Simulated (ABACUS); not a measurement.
**Run report: Zn, band-structure run**

- system: Zn (P6₃/mmc, 2 atoms in the cell)
- method: Kohn-Sham DFT of a periodic cell, r2SCAN, SG15 ONCV 1.2 PBE, no spin polarisation (ABACUS 3.10.1)

The structure derives from an entry of the Crystallography Open Database. It belongs to a series of runs on one base structure; here: bands on the converged density.

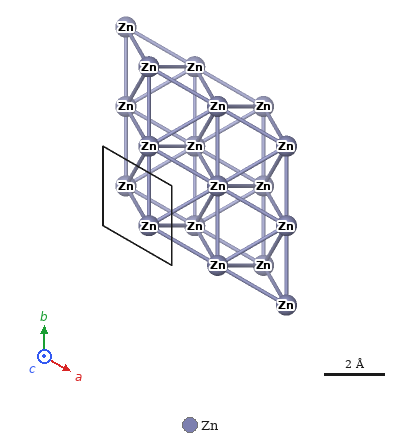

**Figure 1.** The structure as given in the input (ball-and-stick view of the cell of the calculation, repeated 3 × 3 × 1, along the c axis).

Input
```
INPUT_PARAMETERS
suffix              Zn
calculation         nscf
basis_type          pw
pseudo_dir          ./
symmetry            -1
dft_functional      MGGA_X_R2SCAN+MGGA_C_R2SCAN
ecutwfc             97.0
pseudo_rcut         10
nspin               1
nbands              30
ks_solver           dav
smearing_method     fd
smearing_sigma      0.00367493
scf_thr             1e-08
scf_nmax            100
mixing_type         broyden
mixing_beta         0.7
mixing_tau          1
init_chg            file
pw_diag_thr         1e-07
out_band            1
kpar                4
```

File STRU
```
ATOMIC_SPECIES
Zn 65.3800 Zn_ONCV_PBE-1.2.upf

LATTICE_CONSTANT
1.8897261246

LATTICE_VECTORS
2.6700000000 0.0000000000 0.0000000000
-1.3350000000 2.3122878281 0.0000000000
0.0000000000 0.0000000000 4.9660000000

ATOMIC_POSITIONS
Direct

Zn
0.0
2
0.6666666667 0.3333333333 0.7500000000 1 1 1
0.3333333333 0.6666666667 0.2500000000 1 1 1
```

File KPT
```
K_POINTS
12
Line
0.00000000 0.00000000 0.00000000 10 // G
0.50000000 0.00000000 0.00000000 10 // M
0.33333333 0.33333333 0.00000000 10 // K
0.00000000 0.00000000 0.00000000 10 // G
0.00000000 0.00000000 0.50000000 10 // A
0.50000000 0.00000000 0.50000000 10 // L
0.33333333 0.33333333 0.50000000 10 // H
0.00000000 0.00000000 0.50000000 1 // A
0.50000000 0.00000000 0.50000000 10 // L
0.50000000 0.00000000 0.00000000 1 // M
0.33333333 0.33333333 0.00000000 10 // K
0.33333333 0.33333333 0.50000000 1 // H
```

Run on 4 threads of Intel Xeon (Sapphire Rapids), 16 GiB of memory available, shared host.

Launch command:
```bash
OMP_NUM_THREADS=1 mpirun -np 4 abacus > log
```

Output
```
ABACUS v3.10.1

               Atomic-orbital Based Ab-initio Computation at UStc

 ------------------------------------------------------------------------------------

 READING GENERAL INFORMATION
                           global_out_dir = OUT.Zn/
                           global_in_card = INPUT
                               pseudo_dir = ./
                              orbital_dir =
                                    DSIZE = 4
                                    GSIZE = 1

 READING UNITCELL INFORMATION
                                    ntype = 1
                  lattice constant (Bohr) = 1.88973
              lattice constant (Angstrom) = 1

 READING ATOM TYPE 1
                               atom label = Zn
                      L=0, number of zeta = 1
                      L=1, number of zeta = 1
                      L=2, number of zeta = 1
             number of atom for this type = 2

                        TOTAL ATOM NUMBER = 2
DIRECT COORDINATES
    atom                   x                   y                   z     mag                  vx                  vy                  vz
taud_Zn1            0.6666666667        0.3333333333        0.7500000000  0.0000        0.0000000000        0.0000000000        0.0000000000
taud_Zn2            0.3333333333        0.6666666667        0.2500000000  0.0000        0.0000000000        0.0000000000        0.0000000000

                          Volume (Bohr^3) = 206.898
                             Volume (A^3) = 30.6591

 Lattice vectors: (Cartesian coordinate: in unit of a_0)
                +2.67                  +0                  +0
               -1.335            +2.31229                  +0
                   +0                  +0              +4.966
 Reciprocal vectors: (Cartesian coordinate: in unit of 2 pi/a_0)
            +0.374532           +0.216236                  -0
                   -0           +0.432472                  -0
                   +0                  -0           +0.201369
 The esolver type has been set to : ksdft_pw

                PAO radial cut off (Bohr) = 10

 Read in pseudopotential file is Zn_ONCV_PBE-1.2.upf
                     pseudopotential type = NC
          exchange-correlation functional = PBE
                 nonlocal core correction = 0
                        valence electrons = 20
                                     lmax = 2
                           number of zeta = 0
                     number of projectors = 6
                           L of projector = 0
                           L of projector = 0
                           L of projector = 1
                           L of projector = 1
                           L of projector = 2
                           L of projector = 2
 XC functional updated to : MGGA_X_R2SCAN+MGGA_C_R2SCAN
          exchange-correlation functional = MGGA_X_R2SCAN+MGGA_C_R2SCAN
     initial pseudo atomic orbital number = 0

 SETUP THE ELECTRONS NUMBER
            electron number of element Zn = 20
      total electron number of element Zn = 40
            AUTOSET number of electrons:  = 40
                           occupied bands = 20
                                   NBANDS = 30
                                   NLOCAL = 18

%%%%%%%%%%%%%%%%%%%%%%%%%%%%%%%%%%%%%%%%%%%%%%%%%%%%%%%%%%%%%%%%%%%%%%%%%%%%%%%%%%%%%%%%%%%%%%%%%%%%%%%%%%
 Warning: the number of valence electrons in pseudopotential > 12 for Zn: [Ar] 3d10 4s2
 Pseudopotentials with additional electrons can yield (more) accurate outcomes, but may be less efficient.
 If you're confident that your chosen pseudopotential is appropriate, you can safely ignore this warning.
%%%%%%%%%%%%%%%%%%%%%%%%%%%%%%%%%%%%%%%%%%%%%%%%%%%%%%%%%%%%%%%%%%%%%%%%%%%%%%%%%%%%%%%%%%%%%%%%%%%%%%%%%%

 SETUP THE PLANE WAVE BASIS
 energy cutoff for charge/potential (unit:Ry) = 388
            fft grid for charge/potential = [ 32, 32, 60 ]
                        fft grid division = [ 1, 1, 1 ]
        big fft grid for charge/potential = [ 32, 32, 60 ]
                                     nbxx = 61440
                                     nrxx = 61440

 SETUP PLANE WAVES FOR CHARGE/POTENTIAL
                    number of plane waves = 26675
                         number of sticks = 673

 PARALLEL PW FOR CHARGE/POTENTIAL
     PROC   COLUMNS(POT)             PW
        1            673          26675
 --------------- sum -------------------
        1            673          26675
                            number of |g| = 1319
                                  max |g| = 35.0947
                                  min |g| = 0

----------- Double Check Mixing Parameters Begin ------------
mixing_type: broyden
mixing_beta: 0.7
mixing_gg0: 1
mixing_gg0_min: 0.1
mixing_ndim: 8
----------- Double Check Mixing Parameters End ------------

 SETUP K-POINTS
                                    nspin = 1
                                   nkstot = 93
K-POINTS DIRECT COORDINATES
 KPOINTS    DIRECT_X    DIRECT_Y    DIRECT_Z  WEIGHT
       1  0.00000000  0.00000000  0.00000000  1.0000
       2  0.05000000  0.00000000  0.00000000  1.0000
       3  0.10000000  0.00000000  0.00000000  1.0000
       4  0.15000000  0.00000000  0.00000000  1.0000
       5  0.20000000  0.00000000  0.00000000  1.0000
       6  0.25000000  0.00000000  0.00000000  1.0000
       7  0.30000000  0.00000000  0.00000000  1.0000
       8  0.35000000  0.00000000  0.00000000  1.0000
       9  0.40000000  0.00000000  0.00000000  1.0000
      10  0.45000000  0.00000000  0.00000000  1.0000
      11  0.50000000  0.00000000  0.00000000  1.0000
      12  0.48333333  0.03333333  0.00000000  1.0000
      13  0.46666667  0.06666667  0.00000000  1.0000
      14  0.45000000  0.10000000  0.00000000  1.0000
      15  0.43333333  0.13333333  0.00000000  1.0000
      16  0.41666666  0.16666666  0.00000000  1.0000
      17  0.40000000  0.20000000  0.00000000  1.0000
      18  0.38333333  0.23333333  0.00000000  1.0000
      19  0.36666666  0.26666666  0.00000000  1.0000
      20  0.35000000  0.30000000  0.00000000  1.0000
      21  0.33333333  0.33333333  0.00000000  1.0000
      22  0.30000000  0.30000000  0.00000000  1.0000
      23  0.26666666  0.26666666  0.00000000  1.0000
      24  0.23333333  0.23333333  0.00000000  1.0000
      25  0.20000000  0.20000000  0.00000000  1.0000
      26  0.16666666  0.16666666  0.00000000  1.0000
      27  0.13333333  0.13333333  0.00000000  1.0000
      28  0.10000000  0.10000000  0.00000000  1.0000
      29  0.06666667  0.06666667  0.00000000  1.0000
      30  0.03333333  0.03333333  0.00000000  1.0000
[... 63 further k points ...]

           k-point number in this process = 24
       minimum distributed K point number = 23

[... K-POINTS CARTESIAN COORDINATES: 24 rows ...]

[... K-POINTS DIRECT COORDINATES: 24 rows ...]

 SETUP PLANE WAVES FOR WAVE FUNCTIONS
     energy cutoff for wavefunc (unit:Ry) = 97
              fft grid for wave functions = [ 32, 32, 60 ]
                    number of plane waves = 4249
                         number of sticks = 199

 PARALLEL PW FOR WAVE FUNCTIONS
     PROC   COLUMNS(POT)             PW
        1            199           4249
 --------------- sum -------------------
        1            199           4249

 SETUP NONLOCAL PSEUDOPOTENTIALS IN PLANE WAVE BASIS
 Zn non-local projectors:
 projector 1 L=0
 projector 2 L=0
 projector 3 L=1
 projector 4 L=1
 projector 5 L=2
 projector 6 L=2
      TOTAL NUMBER OF NONLOCAL PROJECTORS = 36

 Init Non-Local PseudoPotential table :
 Init Non-Local-Pseudopotential done.

                                     npwx = 3356

 -------------------------------------------
 NONSELF-CONSISTENT
 -------------------------------------------
                                 init_chg = file
 try to read charge from file
 Read in the charge density: OUT.Zn//Zn-CHARGE-DENSITY.restart
 try to read kinetic energy density from file
 Read in the kinetic energy density: OUT.Zn//Zn-TAU-DENSITY.restart

 PW ALGORITHM --------------- ION=   1  ELEC=   1--------------------------------

 k(1/93) Iter steps (avg)=36 threshold=1e-07
 k(2/93) Iter steps (avg)=19 threshold=1e-07
 k(3/93) Iter steps (avg)=15 threshold=1e-07
 k(4/93) Iter steps (avg)=18 threshold=1e-07
 k(5/93) Iter steps (avg)=16 threshold=1e-07
 k(6/93) Iter steps (avg)=15 threshold=1e-07
 k(7/93) Iter steps (avg)=16 threshold=1e-07

 k(8/93) Iter steps (avg)=18 threshold=1e-07
 k(9/93) Iter steps (avg)=22 threshold=1e-07
 k(10/93) Iter steps (avg)=21 threshold=1e-07
 k(11/93) Iter steps (avg)=18 threshold=1e-07
 k(12/93) Iter steps (avg)=19 threshold=1e-07
 k(13/93) Iter steps (avg)=23 threshold=1e-07
 k(14/93) Iter steps (avg)=22 threshold=1e-07
 k(15/93) Iter steps (avg)=28 threshold=1e-07
 k(16/93) Iter steps (avg)=23 threshold=1e-07
 k(17/93) Iter steps (avg)=23 threshold=1e-07
 k(18/93) Iter steps (avg)=19 threshold=1e-07
 k(19/93) Iter steps (avg)=18 threshold=1e-07
 k(20/93) Iter steps (avg)=19 threshold=1e-07
 k(21/93) Iter steps (avg)=19 threshold=1e-07
 k(22/93) Iter steps (avg)=23 threshold=1e-07

 k(23/93) Iter steps (avg)=30 threshold=1e-07
 k(24/93) Iter steps (avg)=22 threshold=1e-07
[... levels at 24 k points of this process ...]

 Density error is 0.00000000000
                          Error Threshold = 1.00000000000e-07
----------------------------------------------------------
     Energy           Rydberg                 eV
----------------------------------------------------------
 E_KohnSham     -800.7352392333      -10894.5618429660
 E_KS(sigma->0) -800.7346161645      -10894.5533656801
 E_Harris       -800.7352392333      -10894.5618429660
 E_band         -80.1547302485       -1090.5610530331
 E_one_elec     -494.1161838410      -6722.7955742531
 E_Hartree      257.3623704382       3501.5946887467
 E_xc           -73.1118024286       -994.7371040791
 E_Ewald        -490.8683772643      -6678.6068988086
 E_entropy(-TS) -0.0012461376        -0.0169545719
 E_descf        0.0000000000         0.0000000000
 E_exx          0.0000000000         0.0000000000
 E_Fermi        1.1359303244         15.4551249428
----------------------------------------------------------

 charge density convergence is achieved
 final etot is -10894.561843 eV
 EFERMI = 15.455124943 eV

 STATE ENERGY(eV) AND OCCUPATIONS    NSPIN == 1
 1/24 kpoint (Cartesian) = 0.0000 0.0000 0.0000 (3335 pws)
       1       -115.291      0.0215054
       2       -115.290      0.0215054
       3       -68.2714      0.0215054
       4       -68.2592      0.0215054
       5       -68.2535      0.0215054
       6       -68.2535      0.0215054
       7       -68.2522      0.0215054
       8       -68.2522      0.0215054
       9        4.43412      0.0215054
      10        6.20359      0.0215054
      11        6.91173      0.0215054
      12        7.14364      0.0215054
      13        7.14364      0.0215054
      14        7.19344      0.0215054
      15        7.19344      0.0215054
      16        7.52465      0.0215054
      17        7.52465      0.0215054
      18        7.72952      0.0215054
      19        7.72952      0.0215054
      20        11.5027      0.0215054
      21        12.0579      0.0215054
      22        29.4688        0.00000
      23        32.9955        0.00000
      24        33.6532        0.00000
      25        33.6532        0.00000
      26        35.1941        0.00000
      27        35.2238        0.00000
      28        35.2238        0.00000
      29        36.3470        0.00000
      30        40.2123        0.00000

 2/24 kpoint (Cartesian) = 0.018727 0.010812 0.0000 (3313 pws)
       1       -115.291      0.0215054
       2       -115.290      0.0215054
       3       -68.2712      0.0215054
       4       -68.2592      0.0215054
       5       -68.2542      0.0215054
       6       -68.2537      0.0215054
       7       -68.2529      0.0215054
       8       -68.2523      0.0215054
       9        4.51196      0.0215054
      10        6.23645      0.0215054
      11        6.91934      0.0215054
      12        7.13590      0.0215054
      13        7.16135      0.0215054
      14        7.18496      0.0215054
      15        7.21030      0.0215054
      16        7.50923      0.0215054
      17        7.51773      0.0215054
      18        7.68730      0.0215054
      19        7.73037      0.0215054
      20        11.6245      0.0215054
      21        12.0994      0.0215054
      22        29.5558        0.00000
      23        31.9604        0.00000
      24        32.7976        0.00000
      25        33.0042        0.00000
      26        34.2883        0.00000
      27        36.0930        0.00000
      28        36.5696        0.00000
      29        36.8056        0.00000
      30        38.6473        0.00000

 3/24 kpoint (Cartesian) = 0.037453 0.021624 0.0000 (3323 pws)
       1       -115.291      0.0215054
       2       -115.290      0.0215054
       3       -68.2708      0.0215054
       4       -68.2592      0.0215054
       5       -68.2563      0.0215054
       6       -68.2549      0.0215054
       7       -68.2543      0.0215054
       8       -68.2528      0.0215054
       9        4.74312      0.0215054
      10        6.32789      0.0215054
      11        6.93781      0.0215054
      12        7.11759      0.0215054
      13        7.16541      0.0215054
      14        7.21310      0.0215054
      15        7.25947      0.0215054
      16        7.45493      0.0215054
      17        7.49832      0.0215054
      18        7.58688      0.0215054
      19        7.73213      0.0215054
      20        11.9727      0.0215054
      21        12.2282      0.0215054
      22        29.4995        0.00000
      23        29.8102        0.00000
      24        31.5395        0.00000
      25        32.7755        0.00000
      26        33.6221        0.00000
      27        35.6060        0.00000
      28        36.2055        0.00000
      29        36.8091        0.00000
      30        37.3595        0.00000

 4/24 kpoint (Cartesian) = 0.056180 0.032435 0.0000 (3325 pws)
       1       -115.291      0.0215054
       2       -115.290      0.0215054
       3       -68.2702      0.0215054
       4       -68.2595      0.0215054
       5       -68.2592      0.0215054
       6       -68.2582      0.0215054
       7       -68.2552      0.0215054
       8       -68.2536      0.0215054
       9        5.11821      0.0215054
      10        6.45404      0.0215054
      11        6.95425      0.0215054
      12        7.09490      0.0215054
      13        7.16581      0.0215054
      14        7.29478      0.0215054
      15        7.33691      0.0215054
      16        7.33757      0.0215054
      17        7.46969      0.0215054
      18        7.49179      0.0215054
      19        7.73329      0.0215054
      20        12.4572      0.0215054
      21        12.5105      0.0215054
      22        27.0321        0.00000
      23        30.1983        0.00000
      24        30.3379        0.00000
      25        32.2965        0.00000
      26        32.4187        0.00000
      27        33.8597        0.00000
      28        34.5056        0.00000
      29        36.0071        0.00000
      30        37.5664        0.00000

 5/24 kpoint (Cartesian) = 0.074906 0.043247 0.0000 (3332 pws)
       1       -115.290      0.0215054
       2       -115.290      0.0215054
       3       -68.2693      0.0215054
       4       -68.2635      0.0215054
       5       -68.2622      0.0215054
       6       -68.2592      0.0215054
       7       -68.2563      0.0215054
       8       -68.2546      0.0215054
       9        5.60868      0.0215054
      10        6.56577      0.0215054
      11        6.97527      0.0215054
      12        7.07528      0.0215054
      13        7.18018      0.0215054
      14        7.23546      0.0215054
      15        7.39965      0.0215054
      16        7.41620      0.0215054
      17        7.43561      0.0215054
      18        7.43604      0.0215054
      19        7.73281      0.0215054
      20        12.8054      0.0215054
      21        13.2043      0.0215054
      22        24.6503    2.91104e-82
      23        29.2486        0.00000
      24        30.3749        0.00000
      25        30.4212        0.00000
      26        31.7380        0.00000
      27        31.9670        0.00000
      28        34.4311        0.00000
      29        34.9394        0.00000
      30        36.5594        0.00000

 6/24 kpoint (Cartesian) = 0.093633 0.054059 0.0000 (3328 pws)
       1       -115.290      0.0215054
       2       -115.289      0.0215054
       3       -68.2683      0.0215054
       4       -68.2680      0.0215054
       5       -68.2667      0.0215054
       6       -68.2593      0.0215054
       7       -68.2575      0.0215054
       8       -68.2557      0.0215054
       9        6.11599      0.0215054
      10        6.60335      0.0215054
      11        7.02543      0.0215054
      12        7.03660      0.0215054
      13        7.11979      0.0215054
      14        7.34436      0.0215054
      15        7.39969      0.0215054
      16        7.41834      0.0215054
      17        7.51847      0.0215054
      18        7.54813      0.0215054
      19        7.73050      0.0215054
      20        13.2934      0.0215054
      21        14.0312      0.0215054
      22        22.3817    1.47713e-62
      23        28.2015        0.00000
      24        28.2924        0.00000
      25        29.0324        0.00000
      26        31.2282        0.00000
      27        31.9763        0.00000
      28        33.9537        0.00000
      29        34.6726        0.00000
      30        35.7038        0.00000

[... levels at 18 further k points ...]

 --------------------------------------------
 !FINAL_ETOT_IS -10894.56184296604 eV
 --------------------------------------------

 Output bands in file: OUT.Zn/BANDS_1.dat
```

Standard output
```
ABACUS v3.10.1

               Atomic-orbital Based Ab-initio Computation at UStc

 dft_functional readin is: MGGA_X_R2SCAN+MGGA_C_R2SCAN
 dft_functional in pseudopot file is: PBE
 Please make sure this is what you need

%%%%%%%%%%%%%%%%%%%%%%%%%%%%%%%%%%%%%%%%%%%%%%%%%%%%%%%%%%%%%%%%%%%%%%%%%%%%%%%%%%%%%%%%%%%%%%%%%%%%%%%%%
 Warning: the number of valence electrons in pseudopotential > 12 for Zn: [Ar] 3d10 4s2
 Pseudopotentials with additional electrons can yield (more) accurate outcomes, but may be less efficient.
 If you're confident that your chosen pseudopotential is appropriate, you can safely ignore this warning.
%%%%%%%%%%%%%%%%%%%%%%%%%%%%%%%%%%%%%%%%%%%%%%%%%%%%%%%%%%%%%%%%%%%%%%%%%%%%%%%%%%%%%%%%%%%%%%%%%%%%%%%%%

 UNIFORM GRID DIM        : 32 * 32 * 60
 UNIFORM GRID DIM(BIG)   : 32 * 32 * 60
func,idMGGA_X_R2SCAN 497
func,idMGGA_C_R2SCAN 498
 ---------------------------------------------------------
 ---------------------------------------------------------
 SPIN    KPOINTS         PROCESSORS  THREADS
 1       93              4           4
 ---------------------------------------------------------
 Use plane wave basis
 ---------------------------------------------------------
 ELEMENT NATOM       XC
 Zn      2
 ---------------------------------------------------------
 Initial plane wave basis and FFT box
 ---------------------------------------------------------
 -------------------------------------------
 NONSELF-CONSISTENT :
 -------------------------------------------
 START CHARGE      : file
 ITER       ETOT/eV          EDIFF/eV         DRHO         DKIN     TIME/s
 DA1     -1.08945618e+04   0.00000000e+00   0.0000e+00   0.0000e+00  25.08
```

Summary

```csv
quantity,value
outcome,converged
space group (tolerance 0.01 Å),P6₃/mmc (194)
electrons treated,40
Fermi energy of the self-consistent step,15.414 eV
wall time,26 s (CPU time 1.7 min)
peak memory,0.48 GiB
```
